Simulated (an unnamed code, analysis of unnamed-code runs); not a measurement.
## Na-H pair in ZnO: local vibrational mode against experiment

Aim: the local vibrational mode of the Na-H pair in ZnO, to be set beside the measurement. Set-up: HSE06, 32-site cell, PBE lattice, 420 eV, k: the zone centre alone, anharmonic cut. The model is a cell of 32 host atoms with Na put on another atom's site and H put in between. The frequencies come from force constants among the defect atom and its neighbours, with the masses of the isotopes named. Exact exchange opens the gap, stiffens bonds and lessens the self-interaction error, at many times the cost.

**The experiment.** O-H stretch, 1H: 3304 cm⁻¹ at 9 K, by FTIR absorption (“Critical increase in Na-doping facilitates acceptor band movements that yields ~180 meV shallow hole conduction in ZnO bulk crystals”, 2017, pmc:5341155). The calculation is set beside it at the end.

Method: plane-wave PAW DFT, HSE06; relaxation of all atoms of a defect supercell, in the unnamed code.

In doubt: the hybrid run may have settled on a false gap or state (step 2), so the values of those runs are not to be relied on.

### 1. The structure

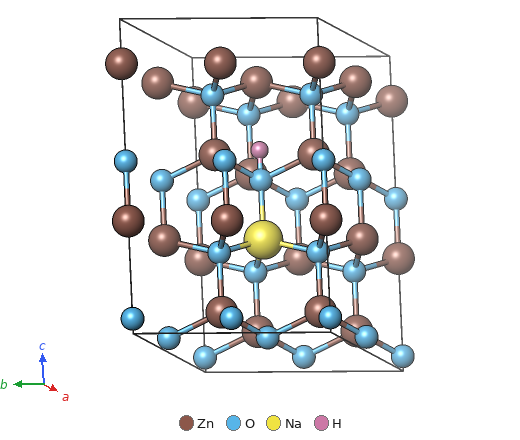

The cell as given, from a free direction (zinc brown, oxygen blue, sodium yellow, hydrogen pink). Bonds to atoms that aren't drawn are left out. Some periodic images of atoms are drawn too.

The cell holds 33 atoms: 15 Zn, 16 O, 1 Na and 1 H. Cell: a = 6.559 Å, b = 6.559 Å, c = 10.587 Å, α = 90.0°, β = 90.0°, γ = 120.0°. It derives from ZnO (space group P6_3mc). Nearest the centre at fractional (0.333, 0.667, 0.642): O15 at 0.50 Å, H33 at 1.51 Å, Na14 at 1.51 Å, Zn13 at 2.21 Å, Zn29 at 2.21 Å, Zn5 at 2.21 Å, O12 at 2.86 Å, O28 at 2.86 Å.

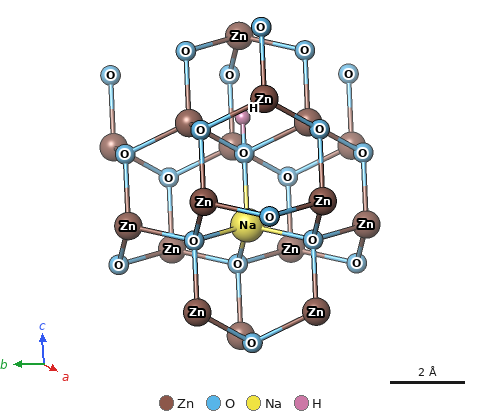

The atoms within 5 Å of the centre.

The host's primitive cell comes from a first run (plane-wave PAW DFT, PBE; relaxation of the host's cell and atoms): vectors of 3.280, 3.280 and 5.293 Å. That is 12.33 Å³ an atom, 3.6 % over the diffraction cell's volume. The supercell is built on it.

### 2. Relaxation, charge 0

Every later number rests on the structure around the defect, so the atoms are relaxed at the host's lattice first.

relax/input.yaml

```yaml
relax:
  f_tol: 0.01
  max_steps: 80
  random_displacement: { amplitude: 0.02, seed: 606 }
crystal:
  lattice:
    - [6.55903995, 0.0, 0.0]
    - [-3.27951997, 5.68029522, 0.0]
    - [0.0, 0.0, 10.58650209]
  atoms:
    - { symbol: Zn, position: [0.166666667, 0.333333333, 0.249983552] }
    - { symbol: Zn, position: [0.333333333, 0.166666667, -1.6448e-05] }
    - { symbol: O, position: [0.333333333, 0.166666667, 0.189521448] }
    - { symbol: O, position: [0.166666667, 0.333333333, 0.439521448] }
    - { symbol: Zn, position: [0.166666667, 0.333333333, 0.749983552] }
    - { symbol: Zn, position: [0.333333333, 0.166666667, 0.499983552] }
    - { symbol: O, position: [0.333333333, 0.166666667, 0.689521448] }
    - { symbol: O, position: [0.166666667, 0.333333333, 0.939521448] }
    - { symbol: Zn, position: [0.166666667, 0.833333333, 0.249983552] }
    - { symbol: Zn, position: [0.333333333, 0.666666667, -1.6448e-05] }
    - { symbol: O, position: [0.333333333, 0.666666667, 0.189521448] }
    - { symbol: O, position: [0.166666667, 0.833333333, 0.439521448] }
    - { symbol: Zn, position: [0.166666667, 0.833333333, 0.749983552] }
    - { symbol: Na, position: [0.333333333, 0.666666667, 0.499983552] }
    - { symbol: O, position: [0.333333333, 0.666666667, 0.689521448] }
    - { symbol: O, position: [0.166666667, 0.833333333, 0.939521448] }
    - { symbol: Zn, position: [0.666666667, 0.333333333, 0.249983552] }
    - { symbol: Zn, position: [0.833333333, 0.166666667, -1.6448e-05] }
    - { symbol: O, position: [0.833333333, 0.166666667, 0.189521448] }
    - { symbol: O, position: [0.666666667, 0.333333333, 0.439521448] }
    - { symbol: Zn, position: [0.666666667, 0.333333333, 0.749983552] }
    - { symbol: Zn, position: [0.833333333, 0.166666667, 0.499983552] }
    - { symbol: O, position: [0.833333333, 0.166666667, 0.689521448] }
    - { symbol: O, position: [0.666666667, 0.333333333, 0.939521448] }
    - { symbol: Zn, position: [0.666666667, 0.833333333, 0.249983552] }
    - { symbol: Zn, position: [0.833333333, 0.666666667, -1.6448e-05] }
    - { symbol: O, position: [0.833333333, 0.666666667, 0.189521448] }
    - { symbol: O, position: [0.666666667, 0.833333333, 0.439521448] }
    - { symbol: Zn, position: [0.666666667, 0.833333333, 0.749983552] }
    - { symbol: Zn, position: [0.833333333, 0.666666667, 0.499983552] }
    - { symbol: O, position: [0.833333333, 0.666666667, 0.689521448] }
    - { symbol: O, position: [0.666666667, 0.833333333, 0.939521448] }
    - { symbol: H, position: [0.333332998, 0.666667002, 0.784609448] }
basis:
  ecutwfc: 420
  xc_grid: 2
hamiltonian:
  xc: hse06
kpoints:
  mp_grid: { grid: [1, 1, 1] }
scf:
  occupations: { method: fermi_dirac, width: 0.01 }
  max_iter: 120
output:
  forces: true
checkpoint:
  write: "../relax.run"
  compress: false
  write_wavefunctions: true
  write_every: 100000
```

Command:

```
dft run input.yaml --threads 4 --pin off --max-ram 7536MiB --backend cpu --events-out ev --progress --plain --runs-dir out
```

Numbers of over 12 decimals in the logs are rounded to 6 here.

Output:

```text
[... repeated set-up lines and file paths are left out, and long positions are rounded to six places ...]
exact exchange: scf.exx.singularity resolves to wigner_seitz, which cuts the screened interaction at the faces of the exchange supercell's Wigner-Seitz cell, so that each pair interacts once, at the shortest of its separations (the periodic images that this [...]
Engine: dft, aarch64-unknown-linux-gnu
Pseudopotentials: kind: paw
Pseudopotential: Zn, paw, valence charge 12, recommended cutoff 420 eV (normal), Zn.paw
Pseudopotential: O, paw, valence charge 6, recommended cutoff 420 eV (normal), O.paw
Pseudopotential: Na, paw, valence charge 9, recommended cutoff 420 eV (normal), Na.paw
Pseudopotential: H, paw, valence charge 1, recommended cutoff 420 eV (normal), H.paw
Functional definition: HSE06
  parameter a = 0.25
  parameter omega = 0.11/bohr
  exchange = pbe_x - a*pbe_x_sr(omega) + a*exact_x_sr(omega)
  correlation = pbe_c
Crystal: 33 atoms, lattice volume = 394.424 Å³
Basis set: ecut = 420 eV, 7607 PW (Γ), exchange–correlation on 90×90×144 points (8 copies of the dense FFT grid, shifted against one another)
Bands: 176, of which v1, the nominal top of the filled ones, is band 143 counted from 1 (142 counted from 0)
Symmetry: 1 space group operations
k-points: 1
Non-local potential: Zn, projectors of the file, l = 0: 2, l = 1: 2, l = 2: 3, l = 3: 1
Non-local potential: O, projectors of the file, l = 0: 2, l = 1: 2, l = 2: 1
Non-local potential: Na, projectors of the file, l = 0: 3, l = 1: 2, l = 2: 1
Non-local potential: H, projectors of the file, l = 0: 2, l = 1: 1
PAW form: soft (Blöchl's): semilocal exchange-correlation on the pseudo side does not see the compensation charge
PAW frozen core: Zn, regenerated for the run's functional, and the local potential with it (the file was generated under x = pbe(κ = 0.804, μ = 0.219515), c = pbe(β = 0.066725))
PAW frozen core: O, regenerated for the run's functional, and the local potential with it (the file was generated under x = pbe(κ = 0.804, μ = 0.219515), c = pbe(β = 0.066725))
PAW frozen core: Na, regenerated for the run's functional, and the local potential with it (the file was generated under x = pbe(κ = 0.804, μ = 0.219515), c = pbe(β = 0.066725))
PAW one-centre angular grid: Zn, 590 points (default); XC on 64 Gauss nodes
PAW one-centre angular grid: O, 110 points (default); XC on 96 Gauss nodes
PAW one-centre angular grid: Na, 110 points (default); XC on 96 Gauss nodes
PAW one-centre angular grid: H, 110 points (default); XC on 64 Gauss nodes
Initial density: superposition of atomic densities (neutral atoms: chi_scale 0, normalization atom), corrected by the library's trained network
Initial wavefunctions: pseudopotential atomic-orbital guess
Functional: x = pbe(κ = 0.804, μ = 0.219515), c = pbe(β = 0.066725), warm-up for x = pbe(κ = 0.804, μ = 0.219515) + 0.25 (exact − pbe) at short range (hse, ω = 0.207870 Å⁻¹), c = pbe(β = 0.066725); [...]
SCF iter   1: F=—  HF=-60365.202021 eV  |F-HF|=—  |Δ(HF+E_count)|=         —  Δρ=1.39e-2  dr2=6.22e-1  ethr=1.77e-3  ⟨swp⟩=14.0  Hψ=818  notcnv=0
preconditioner: auto → none  [insulator: Δε(μ)=0.100 eV  Ē_g=12.667 eV  σ=0.010 eV  W_gap=0.99  n_scr=110 (ndim 8)  ℏωp=31.5 eV  f_vac=0.047  D(μ)=2.84/eV (n_scr^D=8)]
SCF iter   2: F=—  HF=-60365.462472 eV  |F-HF|=—  |Δ(HF+E_count)|=   2.60e-1  Δρ=3.41e-2  dr2=1.13e1  ethr=2.17e-4  ⟨swp⟩=6.0  Hψ=490  notcnv=0  recentre
SCF iter   3: F=—  HF=-60365.088539 eV  |F-HF|=—  |Δ(HF+E_count)|=   3.74e-1  Δρ=8.28e-3  dr2=2.13e-1  ethr=2.17e-4  ⟨swp⟩=6.0  Hψ=439  notcnv=0
SCF iter   4: F=—  HF=-60365.055329 eV  |F-HF|=—  |Δ(HF+E_count)|=   3.32e-2  Δρ=4.05e-3  dr2=4.24e-2  ethr=7.45e-5  ⟨swp⟩=3.0  Hψ=361  notcnv=0
SCF iter   5: F=—  HF=-60365.063676 eV  |F-HF|=—  |Δ(HF+E_count)|=   8.35e-3  Δρ=9.24e-3  dr2=8.42e-1  ethr=1.48e-5  ⟨swp⟩=6.0  Hψ=437  notcnv=0  recentre
SCF iter   6: F=—  HF=-60365.055467 eV  |F-HF|=—  |Δ(HF+E_count)|=   8.21e-3  Δρ=1.88e-3  dr2=2.95e-2  ethr=1.48e-5  ⟨swp⟩=4.0  Hψ=354  notcnv=0  defer=1
SCF iter   7: F=—  HF=-60365.055053 eV  |F-HF|=—  |Δ(HF+E_count)|=   4.14e-4  Δρ=8.35e-4  dr2=5.47e-3  ethr=1.03e-5  ⟨swp⟩=5.0  Hψ=351  notcnv=0
SCF iter   8: F=—  HF=-60365.055192 eV  |F-HF|=—  |Δ(HF+E_count)|=   1.39e-4  Δρ=4.56e-4  dr2=1.13e-3  ethr=1.91e-6  ⟨swp⟩=7.0  Hψ=389  notcnv=0
SCF iter   9: F=—  HF=-60365.055164 eV  |F-HF|=—  |Δ(HF+E_count)|=   2.76e-5  Δρ=3.75e-4  dr2=8.42e-4  ethr=3.97e-7  ⟨swp⟩=3.0  Hψ=329  notcnv=0
SCF iter  10: F=—  HF=-60365.055281 eV  |F-HF|=—  |Δ(HF+E_count)|=   1.17e-4  Δρ=3.98e-4  dr2=1.49e-3  ethr=2.94e-7  ⟨swp⟩=2.0  Hψ=320  notcnv=0
SCF iter  11: F=—  HF=-60365.055247 eV  |F-HF|=—  |Δ(HF+E_count)|=   3.38e-5  Δρ=2.19e-4  dr2=4.77e-4  ethr=2.94e-7  ⟨swp⟩=2.0  Hψ=326  notcnv=0
SCF iter  12: F=—  HF=-60365.055242 eV  |F-HF|=—  |Δ(HF+E_count)|=   5.71e-6  Δρ=1.43e-4  dr2=2.25e-4  ethr=1.67e-7  ⟨swp⟩=2.0  Hψ=320  notcnv=0
SCF iter  13: F=—  HF=-60365.055236 eV  |F-HF|=—  |Δ(HF+E_count)|=   5.78e-6  Δρ=5.15e-5  dr2=2.60e-5  ethr=7.88e-8  ⟨swp⟩=2.0  Hψ=328  notcnv=0
SCF iter  14: F=—  HF=-60365.055236 eV  |F-HF|=—  |Δ(HF+E_count)|=   7.01e-8  Δρ=2.15e-5  dr2=9.73e-6  ethr=9.10e-9  ⟨swp⟩=2.0  Hψ=321  notcnv=0
SCF iter  15: F=—  HF=-60365.055235 eV  |F-HF|=—  |Δ(HF+E_count)|=   3.63e-7  Δρ=1.32e-5  dr2=3.17e-6  ethr=3.40e-9  ⟨swp⟩=3.0  Hψ=322  notcnv=0
SCF iter  16: F=—  HF=-60365.055235 eV  |F-HF|=—  |Δ(HF+E_count)|=   1.79e-7  Δρ=1.35e-5  dr2=2.39e-6  ethr=1.11e-9  ⟨swp⟩=3.0  Hψ=339  notcnv=0
SCF iter  17: F=—  HF=-60365.055235 eV  |F-HF|=—  |Δ(HF+E_count)|=   1.90e-7  Δρ=9.64e-6  dr2=1.51e-6  ethr=8.37e-10  ⟨swp⟩=3.0  Hψ=322  notcnv=0
SCF iter  18: F=—  HF=-60365.055235 eV  |F-HF|=—  |Δ(HF+E_count)|=   1.34e-7  Δρ=5.29e-6  dr2=5.19e-7  ethr=5.29e-10  ⟨swp⟩=2.0  Hψ=320  notcnv=0
SCF iter  19: F=—  HF=-60365.055235 eV  |F-HF|=—  |Δ(HF+E_count)|=   6.17e-8  Δρ=4.41e-6  dr2=2.96e-7  ethr=1.82e-10  ⟨swp⟩=3.0  Hψ=334  notcnv=0
SCF iter  20: F=—  HF=-60365.055235 eV  |F-HF|=—  |Δ(HF+E_count)|=   3.26e-8  Δρ=2.20e-6  dr2=4.83e-8  ethr=1.04e-10  ⟨swp⟩=2.0  Hψ=320  notcnv=0
SCF iter  21: F=—  HF=-60365.055235 eV  |F-HF|=—  |Δ(HF+E_count)|=   6.31e-9  Δρ=1.51e-6  dr2=2.25e-8  ethr=1.69e-11  ⟨swp⟩=4.0  Hψ=422  notcnv=0
SCF iter  22: F=—  HF=-60365.055235 eV  |F-HF|=—  |Δ(HF+E_count)|=  6.48e-10  Δρ=1.14e-6  dr2=1.32e-8  ethr=7.88e-12  ⟨swp⟩=3.0  Hψ=338  notcnv=0
SCF iter  23: F=—  HF=-60365.055235 eV  |F-HF|=—  |Δ(HF+E_count)|=  9.97e-10  Δρ=5.03e-7  dr2=1.93e-9  ethr=4.63e-12  ⟨swp⟩=3.0  Hψ=339  notcnv=0
[...]
relax step   5: F+E_penalty+E_count = -60365.10547793 eV  Δ(F+E_penalty+E_count) = -3.107e-3 eV  max|allowed force component| = 4.105e-2 eV/Å  Δτ_max = 0.0133 Å  (19 SCF iters, dr2 threshold 3.52e-7 eV, accepted)
relax step   6: F+E_penalty+E_count = -60365.10597055 eV  Δ(F+E_penalty+E_count) = -4.926e-4 eV  max|allowed force component| = 9.641e-3 eV/Å  Δτ_max = 0.0053 Å  (18 SCF iters, dr2 threshold 1.05e-7 eV, accepted)
iter 1 solved again at ethr=1.00e-12 eV; its pass at ethr=1.00e-1 eV (dr2=1.29e-10 eV) is discarded
SCF iter   1: F=—  HF=-60365.105971 eV  |F-HF|=—  |Δ(HF+E_count)|=         —  Δρ=1.92e-7  dr2=1.14e-10  ethr=4.58e-12 (applied; sched 1.00e-12)  ⟨swp⟩=14.0  Hψ=614  notcnv=0
SCF iter   2: F=-60365.105971 eV  HF=-60365.105971 eV  |F-HF|=2.18e-11  |Δ(HF+E_count)|=  3.64e-11  Δρ=9.33e-8  dr2=3.41e-11  ethr=3.33e-12 (applied; sched 1.00e-12)  ⟨swp⟩=2.0  Hψ=319  notcnv=0
SCF 18 converged in 2 iterations: F = -60365.105971 eV  dr2 = 3.41e-11
  Residual-converged pass: ⟨swp⟩=2.0  Hψ=178  notcnv=0  max |occ|·‖R‖ = 6.3e-6 eV (tolerance 6.7e-6 eV)  dr2=3.38e-11  dr2_onsite=4.20e-12  max |Δocc| = 0.0e0
hybrid outer 1: dexx = +7.731e-12 eV, tail = 5.90e-11 eV
SCF iter   1: F=—  HF=-60365.105971 eV  |F-HF|=—  |Δ(HF+E_count)|=         —  Δρ=1.15e-7  dr2=3.89e-11  ethr=4.12e-12 (applied; sched 1.00e-12)  ⟨swp⟩=14.0  Hψ=394  notcnv=0
SCF iter   2: F=-60365.105971 eV  HF=-60365.105971 eV  |F-HF|=1.46e-11  |Δ(HF+E_count)|=  1.46e-11  Δρ=6.58e-8  dr2=1.37e-11  ethr=3.33e-12 (applied; sched 1.00e-12)  ⟨swp⟩=2.0  Hψ=319  notcnv=0
SCF 19 converged in 2 iterations: F = -60365.105971 eV  dr2 = 1.37e-11
  Residual-converged pass: ⟨swp⟩=3.0  Hψ=347  notcnv=0  max |occ|·‖R‖ = 2.8e-7 eV (tolerance 3.2e-7 eV)  dr2=1.62e-11  dr2_onsite=1.42e-12  max |Δocc| = 0.0e0
hybrid outer 2: dexx = +3.411e-12 eV, tail = 3.03e-11 eV, Δε = 4.07e-6 eV (about 1.75e-5 eV left of the loop's levels), ΔF = 1.88e-5 eV/Å (tail 7.75e-5)
relax step   7: F+E_penalty+E_count = -60365.10597055 eV  Δ(F+E_penalty+E_count) = -1.019e-10 eV  max|allowed force component| = 9.595e-3 eV/Å  Δτ_max = 0.0000 Å  (4 SCF iters, accepted)
hybrid SCF converged: 2 outer / 4 inner (+0 warm-up), last move |dexx| = 3.41e-12 eV, tail = 3.03e-11 eV
Stability not checked: this state was not tested for a lower state beside it, because the functional holds exact exchange (a hybrid, or Hartree-Fock), whose exchange loop this test does not read (fock_operator; see scf.lower_state_search)
Free energy (F): -60365.105971 eV
Harris-Foulkes:  -60365.105971 eV  (|F-HF|=1.46e-11)
Internal energy: -60365.105971 eV  (E = F + TS)
E sigma→0 (E₀):  -60365.105971 eV
Fermi energy:    6.917592 eV
--- Per-component energies (eV) ---
  E_band       = -401.848069
  E_kinetic    = 4920.965471
  E_local      = -32462.951411  (includes V_loc(G=0)·N_el)
  E_nonlocal   = 10228.227380
  E_hartree    = 13353.263651
  E_xc         = -2602.039961
  E_vxc        = -1852.763870  (∫ρ·V_xc dr)
  E_exx        = -986.000647  (= α·E_x^exact, valence–valence)
  E_paw        = -30014.926996  (= ΣΔE_a)
  E_vpaw       = -5969.884242  (= ΣTr[D̂ρ^β])
  E_aug_tail   = 0.032603  (compensation charges beyond the density's cutoff)
  E_ewald      = -22810.825593
  E_core_change = 9.149531  (= ΣΔE_core)
  E_smearing   = -0.000000  (= −TS)
  E_closure    = 0.000001  (closes the sum)
  Σ components = -60365.105971   (vs F -60365.105971, Δ=-7.28e-12)
--- Forces (eV/Å), atoms counted from 1 ---
  atom   1  Zn     0.00387934     0.00155936     0.00047944
  atom   2  Zn     0.00518247     0.00317344     0.00288361
  atom   3  O     -0.00494985    -0.00206363     0.00118471
  atom   4  O     -0.00193051     0.00058011    -0.00007572
  atom   5  Zn     0.00087136     0.00328790    -0.00721434
  atom   6  Zn     0.00059287     0.00087626     0.00309103
  atom   7  O      0.00002695    -0.00124179     0.00209734
  atom   8  O     -0.00234664    -0.00209268    -0.00088655
  atom   9  Zn     0.00103517     0.00154048    -0.00169213
  atom  10  Zn     0.00564846     0.00153915    -0.00311524
  atom  11  O     -0.00407996    -0.00261761     0.00303437
  atom  12  O      0.00153584    -0.00112583     0.00056986
  atom  13  Zn     0.00230198     0.00200199    -0.00339323
  atom  14  Na    -0.00160057     0.00245268    -0.00542333
  atom  15  O     -0.00378595    -0.00448996     0.00353527
  atom  16  O     -0.00508621    -0.00125908    -0.00268101
  atom  17  Zn     0.00198341     0.00174939     0.00192604
  atom  18  Zn     0.00045843     0.00495226     0.00382240
  atom  19  O     -0.00102324    -0.00489160    -0.00036880
  atom  20  O     -0.00421202     0.00047038    -0.00410037
  atom  21  Zn    -0.00192476     0.00054314     0.00095749
  atom  22  Zn     0.00578052    -0.00337424     0.00961631
  atom  23  O      0.00069290    -0.00167869    -0.00257777
  atom  24  O     -0.00244861    -0.00147496     0.00255108
  atom  25  Zn     0.00376730     0.00415814    -0.00038140
  atom  26  Zn     0.00581184    -0.00208314     0.00421736
  atom  27  O     -0.00193251     0.00136562     0.00025869
  atom  28  O     -0.00092510    -0.00173038    -0.00231337
  atom  29  Zn     0.00152043     0.00051380    -0.00089228
  atom  30  Zn     0.00012757     0.00157833     0.00677936
  atom  31  O     -0.00125655    -0.00037188    -0.00098463
  atom  32  O     -0.00500875    -0.00254831    -0.00492564
  atom  33  H      0.00129557     0.00070172    -0.00526886
  max |Σ_I F_I| component: 7.10e-4 eV/Å
--- Band table (eV) ---
  k-point 0: bands = ["-47.0646", "-17.3413", "-17.2915", "-17.2915", [... 152 left out ...] "14.3098", "14.3111", "14.4437", "14.7802"]
  guard bands above this table: 16 of the run's 176 bands. The solve was not asked for them (output.publish_guard_bands: true or output.eigenvalues: true publishes all)
--- Relaxed structure (7 steps of the walk, 7 accepted, 0 SCFs on fresh bases) ---
  F+E_penalty+E_count = -60365.10597055 eV   max|allowed force component| = 9.595e-3 eV/Å
  atoms:
    - { symbol: Zn, position: [0.164071, 0.327980, 0.252048] }
    - { symbol: Zn, position: [0.335981, 0.167479, 0.000359] }
    - { symbol: O, position: [0.335488, 0.167208, 0.183904] }
    - { symbol: O, position: [0.157147, 0.313803, 0.432927] }
    - { symbol: Zn, position: [0.151898, 0.303401, 0.750741] }
    - { symbol: Zn, position: [0.328416, 0.163745, 0.490189] }
    - { symbol: O, position: [0.333554, 0.166468, 0.683850] }
    - { symbol: O, position: [0.167654, 0.335197, 0.937088] }
    - { symbol: Zn, position: [0.164126, 0.835116, 0.252146] }
    - { symbol: Zn, position: [0.332687, 0.665897, 0.013530] }
    - { symbol: O, position: [0.333264, 0.666161, 0.193325] }
    - { symbol: O, position: [0.157150, 0.842323, 0.433035] }
    - { symbol: Zn, position: [0.151737, 0.847771, 0.750531] }
    - { symbol: Na, position: [0.333308, 0.666055, 0.503549] }
    - { symbol: O, position: [0.333710, 0.666566, 0.728563] }
    - { symbol: O, position: [0.167710, 0.831514, 0.936945] }
    - { symbol: Zn, position: [0.666453, 0.332788, 0.249323] }
    - { symbol: Zn, position: [0.831363, 0.167352, 0.000335] }
    - { symbol: O, position: [0.832049, 0.167269, 0.183908] }
    - { symbol: O, position: [0.666575, 0.332891, 0.436363] }
    - { symbol: Zn, position: [0.666613, 0.332893, 0.746459] }
    - { symbol: Zn, position: [0.835711, 0.164079, 0.490029] }
    - { symbol: O, position: [0.833436, 0.166802, 0.683782] }
    - { symbol: O, position: [0.666465, 0.332819, 0.932557] }
    - { symbol: Zn, position: [0.671100, 0.835078, 0.252189] }
    - { symbol: Zn, position: [0.831400, 0.663197, 0.000303] }
    - { symbol: O, position: [0.832063, 0.663934, 0.183891] }
    - { symbol: O, position: [0.685716, 0.842514, 0.433100] }
    - { symbol: Zn, position: [0.697014, 0.848180, 0.750256] }
    - { symbol: Zn, position: [0.835675, 0.670950, 0.490058] }
    - { symbol: O, position: [0.833257, 0.665851, 0.683745] }
    - { symbol: O, position: [0.663829, 0.831502, 0.936739] }
    - { symbol: H, position: [0.335009, 0.667616, 0.819441] }
```

Run time: 2.3 min. Hardware: 4 threads of Arm Neoverse V2, shared host; peak memory 0.94 GiB.

[end of part 1 of 2]

[Logs are printed without paths, hosts, clocks, repeated set-up lines and the standing remarks that a program may print on its own settings, such as how far it seeks lower states.]

[Hosts, paths, dates, database ids (printed as entryN), source tags and the programs' standing remarks are cut or masked in the printed files.]

[For some hosts the program warned that the k-mesh of the response run may be too coarse for force constants and the static dielectric constant; such warnings are not shown here.]
